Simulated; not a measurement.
# Angle-resolved view of the (110) face of bcc Ta (6-atom slab), part 2 of 2

Wanted: the bands by layer, the work function or ionisation potential, and valence spectra of the (110) face of bcc Ta (6-atom slab). Spin–orbit coupling is left out of the bands unless a step names it.

DFT, PBEsol, plane-wave PAW, default files, scalar-relativistic.

So far, work function, upper face (eV): step 2 (relaxing the atoms) 4.81.

## Step 3: Bands by layer

This is the main run. States are solved along the surface zone's path and weighed by where they lie along the normal, since photoemission sees the top layers.

input.yaml reads:

```yaml
crystal:
  lattice:
    - [2.8601008575, 0.0, 0.0]
    - [-3.81346781, 2.6965289483, 0.0]
    - [0.0, 0.0, 24.6763128564]
  atoms:
    - { symbol: Ta, position: [1.0, 1.0, 0.7299215449] }
    - { symbol: Ta, position: [1.0, 0.5, 0.6405974694] }
    - { symbol: Ta, position: [1.0, 1.0, 0.547317899] }
    - { symbol: Ta, position: [1.0, 0.5, 0.452682101] }
    - { symbol: Ta, position: [1.0, 1.0, 0.3594025306] }
    - { symbol: Ta, position: [1.0, 0.5, 0.2700784551] }
kpoints:
  mp_grid: { grid: [22, 22, 1] }
scf:
  occupations: { method: fermi_dirac, width: 0.05 }
  n_extra_bands: 8
hamiltonian:
  xc: pbesol
  pseudopotentials: { kind: paw }
output:
  forces: true
  write_potential: true
  volumetric_format: []
  efg: { contact_densities: true }
  dos:
    projected: true
    de: 0.05
    e_range: [-30, 12]
    method: { smearing: { sigma: 0.15, scheme: gaussian } }
  eigenstates:
    kpoints:
      - [0.5, 0.0, 0.0]
      - [0.45833333, 0.0, 0.0]
      - [0.41666667, 0.0, 0.0]
      - [0.375, 0.0, 0.0]
      - [0.33333333, 0.0, 0.0]
      - [0.29166667, 0.0, 0.0]
      # [... 32 more points ...]
      - [0.05, 0.05, 0.0]
      - [0.025, 0.025, 0.0]
    e_range: [-8.0, 4.0]
    unfold:
      supercell_matrix: [[1, 0, 0], [0, 1, 0], [0, 0, 1]]
      layers:
        axis: 3
        edges: [0.10798, 0.406042, 0.406142, 0.593858, 0.593958, 0.89202]
```

On the command line:

```console
dft run input.yaml --threads 4 --pin off --max-ram 10240MiB --backend cpu --events-out ev --progress --plain --runs-dir out
```

Numbers of over 12 decimals in the logs are rounded to 6 here.

The log of the run:

```text
[...]
Ta: output.efg is read without spin–orbit coupling, which moves field gradients at and beside such atoms by some per cent and up to a factor of two; PAW files take it under magnetization.noncollinear and magnetization.spin_orbit
[...]
Crystal: 6 atoms, lattice volume = 190.312 Å³
Basis set: ecut = 420 eV, 3733 PW (Γ), exchange–correlation on 40×64×360 points (8 copies of the dense FFT grid, shifted against one another)
Bands: 47, of which v1, the nominal top of the filled ones, is band 39 counted from 1 (38 counted from 0)
Symmetry: 8 space group operations
[...]
k-points: 133 of 484
[...]
SCF iter   1: F=—  HF=-58836.655030 eV  |F-HF|=—  |Δ(HF+E_count)|=         —  Δρ=1.05e-2  dr2=9.10e0  ethr=1.77e-3  ⟨swp⟩=8.5  Hψ=29267  notcnv=0  defer=19
[...]
SCF iter   8: F=-58836.504460 eV  HF=-58836.504460 eV  |F-HF|=2.17e-8  |Δ(HF+E_count)|=   3.93e-8  Δρ=1.66e-6  dr2=3.10e-8  ethr=1.28e-10  ⟨swp⟩=21.0  Hψ=55253  notcnv=0
SCF 1 converged in 8 iterations: F = -58836.504460 eV  dr2 = 3.10e-8
[...]
NSCF: frozen V_eff on 40 k-points
[...]
SCF converged after 8 iterations
Free energy (F): -58836.504460 eV
[...]
Internal energy: -58836.441248 eV  (E = F + TS)
E sigma→0 (E₀):  -58836.472854 eV
Entropy (-TS):   -0.063212 eV (-10.535 meV/atom)
Fermi energy:    8.579395 eV
[...]
--- Forces (eV/Å), atoms counted from 1 ---
  atom   1  Ta     0.00000000     0.00000000    -0.00998227
  atom   2  Ta     0.00000000    -0.00000000     0.00835698
  atom   3  Ta     0.00000000     0.00000000    -0.16445960
  atom   4  Ta     0.00000000    -0.00000000     0.16445960
  atom   5  Ta     0.00000000     0.00000000    -0.00835698
  atom   6  Ta     0.00000000    -0.00000000     0.00998227
  max |Σ_I F_I| component: 3.47e-17 eV/Å
--- PAW observables at the nuclei: V_zz in 10²¹ V/m², potentials from the cell's mean, atoms counted from 1 ---
  atom   1  Ta V_zz =   -17.733066   η = 0.7390   by run symmetry: allowed
            electrostatic potential = -14488.543702 V   contact ρ = 8144279.962792 e/Å³
  atom   2  Ta V_zz =    +4.461954   η = 0.2755   by run symmetry: allowed
            electrostatic potential = -14489.171687 V   contact ρ = 8144261.815651 e/Å³
  atom   3  Ta V_zz =    +3.521015   η = 0.8048   by run symmetry: allowed
            electrostatic potential = -14489.123284 V   contact ρ = 8144253.592267 e/Å³
  atom   4  Ta V_zz =    +3.521015   η = 0.8048   by run symmetry: allowed
            electrostatic potential = -14489.123284 V   contact ρ = 8144253.592267 e/Å³
  atom   5  Ta V_zz =    +4.461954   η = 0.2755   by run symmetry: allowed
            electrostatic potential = -14489.171687 V   contact ρ = 8144261.815651 e/Å³
  atom   6  Ta V_zz =   -17.733066   η = 0.7390   by run symmetry: allowed
            electrostatic potential = -14488.543702 V   contact ρ = 8144279.962792 e/Å³
--- Band table (eV; the first three rows and the last of 133) ---
  k-point 0: bands = [... 35 lower, 8.2033, 8.8080, 8.8123, 9.0033, 9.2100, 9.2794, 9.2818, 9.6495, ... 4 higher]
  k-point 1: bands = [... 35 lower, 8.2055, 8.7271, 8.8076, 8.9477, 9.1919, 9.2838, 9.2928, 9.5770, ... 4 higher]
  k-point 2: bands = [... 35 lower, 8.2037, 8.5295, 8.7265, 8.8692, 9.0683, 9.2225, 9.3968, 9.4985, ... 4 higher]
  k-point 132: bands = [... 35 lower, 7.5996, 8.8558, 8.9066, 10.3935, 10.5233, 10.6334, 10.7424, 10.8870, ... 4 higher]
```

Wall time 31 s (4 threads of Arm Neoverse V1, shared host); peak memory 1.1 GiB; 2 min of CPU time.

Numbers from this step:

- free energy: -58836.5045 eV
- energy at zero smearing: -58836.4729 eV
- smearing term TS: 0.06321 eV
- Fermi energy: 8.579 eV
- zero of energy: Fermi level
- share of occupied states in no projected shell: 0.0163 of the occupied states in the window
- DOS at the Fermi level: 7.668 states/eV/cell
- work function, upper face: 4.807 eV
- work function, lower face: 4.807 eV

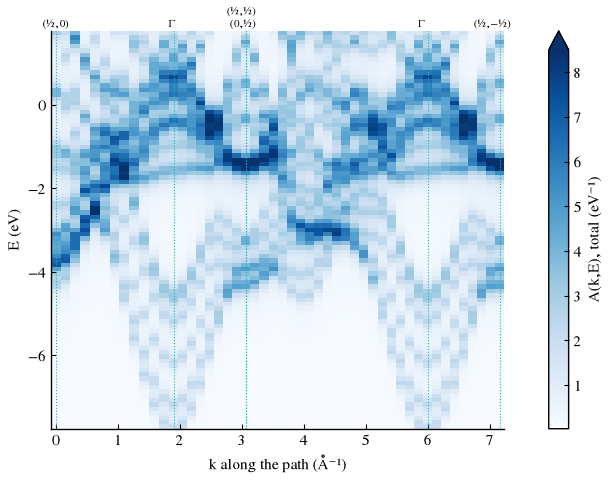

A(k,E), total over k along the path and E. Zero: Fermi level.

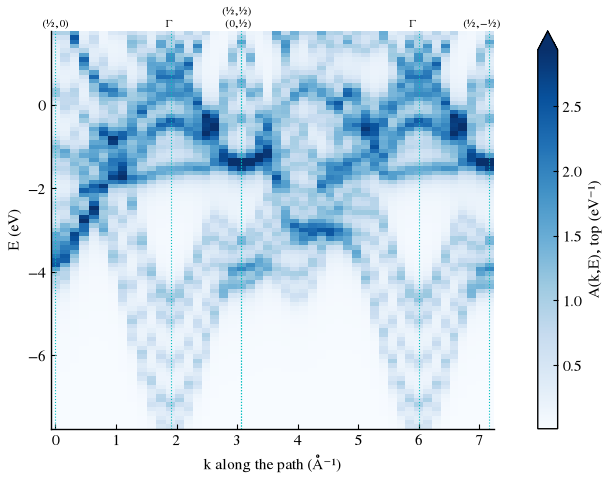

A(k,E), top over k along the path and E. Zero: Fermi level.

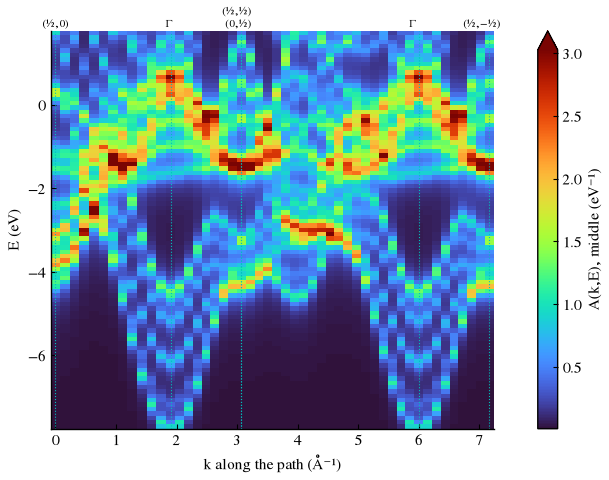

A(k,E), middle over k along the path and E. Zero: Fermi level.

Peaks of A(k,E) at the labelled points: for each region the eleven nearest the zero at most, each over 6 % of that point's highest, and the highest may be left out; weight and spread sum the levels within three half widths or 0.3 eV, so near peaks share levels. Peaks of the spectral function, the first 40 of 113 rows:

| point | weight on | E (eV) | A (1/eV) | weight near the peak | rms spread of levels (eV) |
| --- | --- | --- | --- | --- | --- |
| (½,0) | total | -4.28 | 2.948 | 2 | 0.224 |
| (½,0) | total | -3.8 | 7.393 | 4 | 0.103 |
| (½,0) | total | -3.34 | 4.65 | 5 | 0.267 |
| (½,0) | total | -3.12 | 5.337 | 3 | 0.12 |
| (½,0) | total | -2.42 | 2.633 | 1 | 0 |
| (½,0) | total | -1.52 | 2.815 | 2 | 0.175 |
| (½,0) | total | -1.16 | 3.402 | 3 | 0.229 |
| (½,0) | total | 0.3 | 4.317 | 2 | 0.025 |
| (½,0) | top | -4.28 | 0.849 | 0.558 | 0.224 |
| (½,0) | top | -3.8 | 2.574 | 1.47 | 0.11 |
| (½,0) | top | -3.36 | 1.754 | 2.133 | 0.275 |
| (½,0) | top | -3.12 | 1.592 | 0.958 | 0.125 |
| (½,0) | top | -2.42 | 0.807 | 0.303 | 0 |
| (½,0) | top | -1.52 | 0.816 | 0.592 | 0.175 |
| (½,0) | top | -1 | 1.288 | 0.762 | 0.101 |
| (½,0) | top | 0.3 | 1.261 | 0.578 | 0.025 |
| (½,0) | middle | -4.28 | 1.249 | 0.883 | 0.224 |
| (½,0) | middle | -3.8 | 2.243 | 1.059 | 0.068 |
| (½,0) | middle | -3.1 | 2.187 | 1.083 | 0.089 |
| (½,0) | middle | -2.42 | 1.019 | 0.394 | 0 |
| (½,0) | middle | -1.52 | 1.181 | 0.814 | 0.174 |
| (½,0) | middle | -1.18 | 1.053 | 0.932 | 0.211 |
| (½,0) | middle | 0.3 | 1.795 | 0.843 | 0.025 |
| Γ | total | -5.18 | 2.479 | 1 | 0 |
| Γ | total | -4.62 | 3.287 | 2 | 0.093 |
| Γ | total | -1.58 | 3.827 | 2 | 0.07 |
| Γ | total | -0.98 | 2.997 | 1 | 0 |
| Γ | total | -0.4 | 6.408 | 3 | 0.053 |
| Γ | total | 0.26 | 6.326 | 6 | 0.203 |
| Γ | total | 0.68 | 7.707 | 6 | 0.259 |
| Γ | total | 1.1 | 4.604 | 4 | 0.227 |
| Γ | total | 1.6 | 2.934 | 2 | 0.197 |
| Γ | top | -5.18 | 0.874 | 0.353 | 0 |
| Γ | top | -4.66 | 1.19 | 0.648 | 0.087 |
| Γ | top | -1.54 | 1.526 | 0.802 | 0.069 |
| Γ | top | -0.96 | 0.822 | 0.226 | 0 |
| Γ | top | -0.4 | 2.487 | 1.203 | 0.053 |
| Γ | top | 0.26 | 1.939 | 1.727 | 0.202 |
| Γ | top | 0.68 | 2.217 | 2.027 | 0.293 |
| Γ | top | 1.12 | 1.894 | 1.467 | 0.222 |

The DOS has structure finer than the step of the table below, so its rows give means over 1 eV, whole bins alone (the curve runs from -9.57 to 1.43 eV). Peaks (eV: height): total -3.0: 6.59, -1.4: 11.5, -0.5: 10.7; Ta 5d -3.0: 5.57, -1.4: 11.0, -0.5: 9.11; Ta 6s -5.8: 0.808, -4.2: 1.45, -0.5: 1.06; Ta 6p* -3.0: 0.149, -1.4: 0.296, -0.4: 0.542.

* holds the states left over by the projection beside any projected weight of its own. DOS against E, zero at the Fermi level; means over each step; values in states/eV/cell:

| E (eV) | total | Ta 5d | Ta 6s | Ta 6p* |
| --- | --- | --- | --- | --- |
| -9 | 0 | 0 | 0 | 0 |
| -8 | 0.0540 | 1.2e-4 | 0.0533 | 4.9e-4 |
| -7 | 0.365 | 0.00660 | 0.351 | 0.00794 |
| -6 | 0.677 | 0.0522 | 0.602 | 0.0223 |
| -5 | 1.32 | 0.345 | 0.933 | 0.0437 |
| -4 | 3.79 | 2.42 | 1.29 | 0.0801 |
| -3 | 5.39 | 4.47 | 0.801 | 0.119 |
| -2 | 4.61 | 4.32 | 0.167 | 0.117 |
| -1 | 9.23 | 8.51 | 0.422 | 0.300 |
| 0 | 7.86 | 6.63 | 0.709 | 0.516 |

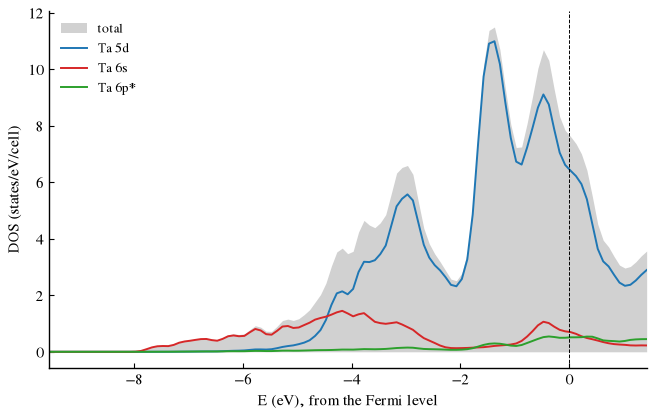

DOS, plotted against E.

This run's widths, added to any smearing of the DOS itself: Gaussian 0.45 eV, Lorentzian 0.1 eV plus 0.03 an eV of depth. The intensity by binding energy, zero at the Fermi level; values in % of the maximum within 13 eV:

| binding energy (eV) | 21.2 eV | 100 eV | 400 eV | 1486.7 eV | 9251.7 eV |
| --- | --- | --- | --- | --- | --- |
| -1 | 1.37 | 1.40 | 1.41 | 1.39 | 1.47 |
| 0 | 42.3 | 43.3 | 43.2 | 42.8 | 45.2 |
| 1 | 88.1 | 89.2 | 88.5 | 88.1 | 89.3 |
| 2 | 43.1 | 43.7 | 43.4 | 43.2 | 43.8 |
| 3 | 51.8 | 52.7 | 53.9 | 53.3 | 58.3 |
| 4 | 26.6 | 28.1 | 30.2 | 29.1 | 37.7 |
| 5 | 5.04 | 6.40 | 7.72 | 6.86 | 13.3 |
| 6 | 1.29 | 2.22 | 3.07 | 2.49 | 6.80 |
| 7 | 0.473 | 1.01 | 1.51 | 1.18 | 3.71 |
| 8 | 0.241 | 0.343 | 0.445 | 0.380 | 0.879 |
| 9 | 0.162 | 0.183 | 0.204 | 0.190 | 0.292 |

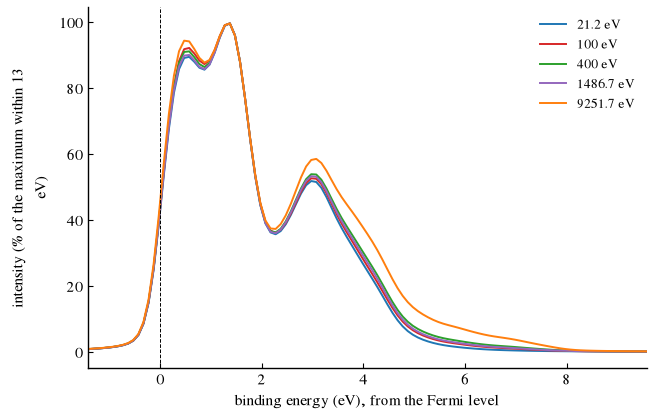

Intensity, plotted against binding energy.

Maxima picked by a test of local sharpness, so broad peaks and shoulders can be missing; peaks within 0.45 eV of a curve's cut are left out. Valence peaks, by row:

| photon energy (eV) | binding energy (eV) | height (% of the maximum within 13 eV) | main shell | its share (%) |
| --- | --- | --- | --- | --- |
| 21.2 | 3 | 51.99 | Ta 5d | 99.79 |
| 21.2 | 1.35 | 100 | Ta 5d | 99.86 |
| 21.2 | 0.55 | 89.73 | Ta 5d | 99.73 |
| 100 | 3 | 52.86 | Ta 5d | 97.21 |
| 100 | 1.35 | 100 | Ta 5d | 99.42 |
| 100 | 0.55 | 92.44 | Ta 5d | 98.25 |
| 400 | 3 | 54.11 | Ta 5d | 95.08 |
| 400 | 1.35 | 100 | Ta 5d | 99.01 |
| 400 | 0.55 | 91.45 | Ta 5d | 96.94 |
| 1487 | 3 | 53.48 | Ta 5d | 96.61 |
| 1487 | 1.35 | 100 | Ta 5d | 99.3 |
| 1487 | 0.55 | 90.35 | Ta 5d | 97.85 |
| 9252 | 3.05 | 58.7 | Ta 5d | 85.85 |
| 9252 | 1.35 | 100 | Ta 5d | 97.09 |
| 9252 | 0.5 | 94.74 | Ta 5d | 90.96 |

The planar mean, electrostatic potential oscillates, so the rows of the table below give means over windows of 2.26 Å about each position, cut where the curve ends. Its maxima inside the range that stand out by 2 % of the span (Å: eV): 7.8: -2.50, 10.0: -1.53, 12.3: -1.21, 14.7: -1.53, 16.9: -2.50. Its minima: 6.7: -19.6, 8.9: -19.5, 11.1: -19.3, 13.6: -19.3, 15.8: -19.5, 18.0: -19.6.

From the Fermi level. Planar mean, electrostatic potential against z; means over each step:

| z (Å) | planar mean, electrostatic potential (eV) |
| --- | --- |
| 1.13 | 4.81 |
| 3.39 | 4.72 |
| 5.65 | -4.93 |
| 7.91 | -11.0 |
| 10.17 | -9.97 |
| 12.43 | -9.63 |
| 14.69 | -9.97 |
| 16.95 | -11.0 |
| 19.21 | -3.00 |
| 21.47 | 4.75 |
| 23.73 | 4.81 |

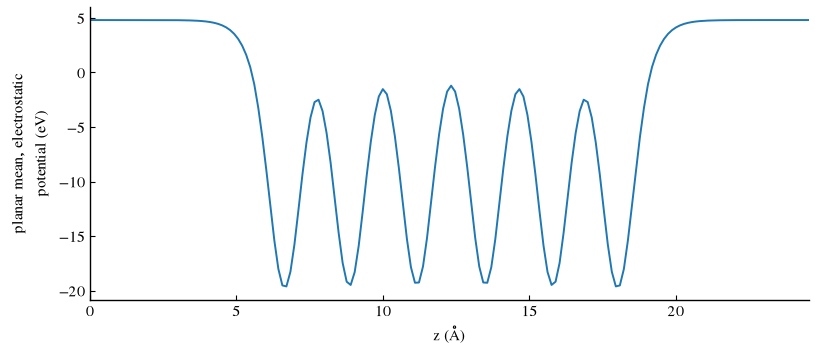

Planar mean, electrostatic potential against z.

Shapes are the site's partial DOS without matrix elements, which overweights lines from ligand s bands. Intensity, Ta L-beta5 against emission energy less the core level's binding energy, zero at the Fermi level; read off at these points:

| emission energy less the core level's binding energy (eV) | intensity, Ta L-beta5 (% of the unpolarised maximum) |
| --- | --- |
| -9.5 | 12.0 |
| -9.0 | 13.7 |
| -8.5 | 15.7 |
| -8.0 | 18.1 |
| -7.5 | 21.2 |
| -7.0 | 24.9 |
| -6.5 | 29.5 |
| -6.0 | 35.2 |
| -5.5 | 42.0 |
| -5.0 | 50.0 |
| -4.5 | 58.9 |
| -4.0 | 68.3 |
| -3.5 | 77.6 |
| -3.0 | 86.1 |
| -2.5 | 93.2 |
| -2.0 | 98.1 |
| -1.5 | 100.0 |
| -1.0 | 97.9 |
| -0.5 | 91.6 |
| 0.0 | 82.0 |
| 0.5 | 70.7 |
| 1.0 | 59.3 |

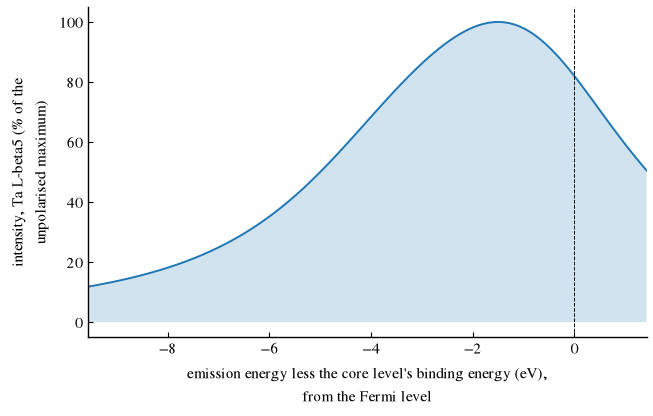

Intensity, Ta L-beta5 against emission energy less the core level's binding energy.

Sums over each group's atoms; left-over states aren't shared out by site. Site centres, by row:

| group | element | shell | occupied states | centre of occupied part (eV) | centre up to the window's top (eV) |
| --- | --- | --- | --- | --- | --- |
| layer 1 | Ta | 6s | 0.9215 | -3.412 | -2.848 |
| layer 1 | Ta | 5d | 3.982 | -1.61 | -1.085 |
| layer 2 | Ta | 6s | 0.7974 | -4.206 | -3.903 |
| layer 2 | Ta | 5d | 3.996 | -1.97 | -1.563 |
| layer 3 | Ta | 6s | 0.8093 | -4.024 | -3.696 |
| layer 3 | Ta | 5d | 4.019 | -1.772 | -1.403 |
| middle | Ta | 6s | 0.8093 | -4.024 | -3.696 |
| middle | Ta | 5d | 4.019 | -1.772 | -1.403 |
| other layers | Ta | 6s | 1.719 | -3.78 | -3.315 |
| other layers | Ta | 5d | 7.978 | -1.79 | -1.314 |

Recipe: projected DOS times atomic cross section and asymmetry factor (unpolarised light, 54.7° from the beam), occupied states only, Fermi edge at 77 K, a Lorentzian width of 0.1 eV growing by 0.03 eV per eV of binding energy, and a resolution of 0.45 eV. Each atom is damped by exp[−depth/(λ cos θ)], θ = 0° from the normal, λ from the universal curve. The files freeze Ta 4f, so the spectra stop above those lines. Curves are cut 10 eV under the photon energy, above any shell that the free atom's threshold puts out of reach, or at the lower edge of the window: 9.6 eV at 21.2 eV, 9.6 eV at 100 eV, 9.6 eV at 400 eV, 9.6 eV at 1486.7 eV and 9.6 eV at 9251.7 eV. A star in tables and legends marks shells that hold the states left over by the projection (1.6 % of the filled ones), a stand-in for orbitals that the files don't project on. Matrix elements of the solid and inelastic losses aren't modelled, nor non-dipole terms, which matter above 3 keV.

Share of each shell in the spectrum's area (%), by photon energy:

| shell | 21.2 eV | 100 eV | 400 eV | 1486.7 eV | 9251.7 eV |
| --- | --- | --- | --- | --- | --- |
| Ta 6s | 0.1 | 3.0 | 5.4 | 3.7 | 14.9 |
| Ta 5d | 99.7 | 96.8 | 94.3 | 96.0 | 84.2 |

Regions along c: top from 14.7 to 22.0 Å, middle from 10.0 to 14.7 Å.

States with weight above 0.08 nearest the zero at (½,0) of the zone, within the window kept, -7.8 to 1.7 eV (levels that the program groups as degenerate share a row):

| E (eV) | weight, total | weight, top | weight, middle |
| --- | --- | --- | --- |
| -3.58 | 1.00 | 0.46 | 0.08 |
| -3.34 | 1.00 | 0.43 | 0.14 |
| -3.12 | 1.00 | 0.28 | 0.44 |
| -3.07 | 1.00 | 0.25 | 0.50 |
| -2.41 | 1.00 | 0.30 | 0.39 |
| -1.53 | 1.00 | 0.27 | 0.46 |
| -1.18 | 1.00 | 0.32 | 0.35 |
| -0.98 | 1.00 | 0.44 | 0.12 |
| 0.28 | 1.00 | 0.29 | 0.42 |
| 0.33 | 1.00 | 0.29 | 0.42 |

States with weight above 0.08 nearest the zero at Γ of the zone, within the window kept, -7.8 to 1.7 eV (levels that the program groups as degenerate share a row):

| E (eV) | weight, total | weight, top | weight, middle |
| --- | --- | --- | --- |
| -0.97 | 1.00 | 0.23 | 0.55 |
| -0.49 | 1.00 | 0.43 | 0.14 |
| -0.38 | 1.00 | 0.47 | 0.05 |
| -0.38 | 1.00 | 0.30 | 0.40 |
| 0.23 | 1.00 | 0.15 | 0.69 |
| 0.23 | 1.00 | 0.43 | 0.13 |
| 0.42 | 1.00 | 0.33 | 0.33 |
| 0.63 | 1.00 | 0.24 | 0.53 |
| 0.70 | 1.00 | 0.29 | 0.43 |
| 0.70 | 1.00 | 0.28 | 0.44 |

States with weight above 0.08 nearest the zero at (0,½) of the zone, within the window kept, -7.8 to 1.7 eV (levels that the program groups as degenerate share a row):

| E (eV) | weight, total | weight, top | weight, middle |
| --- | --- | --- | --- |
| -4.33 | 2.00 | 0.54 | 0.92 |
| -3.91 | 2.00 | 0.84 | 0.32 |
| -3.26 | 2.00 | 0.64 | 0.71 |
| -1.55 | 2.00 | 0.48 | 1.05 |
| -1.42 | 2.00 | 0.80 | 0.41 |
| -1.35 | 2.00 | 0.70 | 0.60 |
| -0.33 | 2.00 | 0.64 | 0.72 |
| 0.52 | 2.00 | 0.68 | 0.63 |
| 1.49 | 2.00 | 0.71 | 0.58 |

States with weight above 0.08 nearest the zero at (½,½) of the zone, within the window kept, -7.8 to 1.7 eV (levels that the program groups as degenerate share a row):

| E (eV) | weight, total | weight, top | weight, middle |
| --- | --- | --- | --- |
| -4.33 | 2.00 | 0.54 | 0.92 |
| -3.91 | 2.00 | 0.84 | 0.32 |
| -3.26 | 2.00 | 0.64 | 0.71 |
| -1.55 | 2.00 | 0.48 | 1.05 |
| -1.42 | 2.00 | 0.80 | 0.41 |
| -1.35 | 2.00 | 0.70 | 0.60 |
| -0.33 | 2.00 | 0.64 | 0.72 |
| 0.52 | 2.00 | 0.68 | 0.63 |
| 1.49 | 2.00 | 0.71 | 0.58 |

The largest force component on a free atom is 0.010 eV/Å, so the atoms are at rest for these settings too. At the Fermi level the DOS is 7.67 states/eV a cell, and on the broadened curves Ta 5d holds 84 % of the total there.

## Step 4: Outcome

```yaml
work_function: 4.81 eV
states_held_at_the_top: -0.38 eV at Γ (47 % on each face)
ta_5d_centre_of_the_filled_part_above_minus_10_ev_from_the_plotted_curve_layer_1: -1.62 eV
ta_5d_centre_of_the_filled_part_above_minus_10_ev_from_the_plotted_curve_layer_3: -1.78 eV
ta_5d_centre_of_the_filled_part_above_minus_10_ev_from_the_plotted_curve_middle: -1.78 eV
```

The Fermi level of the (110) face of bcc Ta (6-atom slab) lies 4.81 eV below the vacuum. 1 level of weight over 0.3 between −3.0 and 1.7 eV at the labelled points keeps to the outer layers (over 36 % in the top region, under 6 % in the middle), as surface states do (in so thin a slab a quantum-well level with a node in the middle can look the same); it lies at -0.38 eV (Γ). At 21.2 eV the valence spectrum has its highest listed peaks within 9.15 eV at 0.6 eV (Ta 5d), 1.4 eV (Ta 5d) and 3.0 eV (Ta 5d). At 1486.7 eV the valence spectrum has its highest listed peaks within 9.15 eV at 0.6 eV (Ta 5d), 1.4 eV (Ta 5d) and 3.0 eV (Ta 5d). The shell named is the one with most of the intensity, cross sections included, not always the one with most states there. In the main run, from 1486.7 eV towards hard X-rays the Ta 6s share grows by 11 points, as its cross section falls more slowly with photon energy than those of the shells it gains on. Small or evenly spaced maxima in the DOS and spectra can be ripples of the k-mesh or the slab's few quantum-well levels. Spin–orbit coupling is left out, which matters for the heavy atoms here. The slab's own atoms span 11.3 Å, so bulk bands appear as a few quantum-well levels, and states of the two faces can mix.

[Logs are printed without paths, hosts, clocks, repeated set-up lines and the standing remarks that a program may print on its own settings, such as how far it seeks lower states.]

[Hosts, paths, dates, database ids (printed as entryN), source tags and the programs' standing remarks are cut or masked in the printed files.]

[Maps of the electrostatic potential energy from the program leave out the sawtooth potential of an applied field or a dipole correction, so their vacuum need not be flat; work functions include it.]
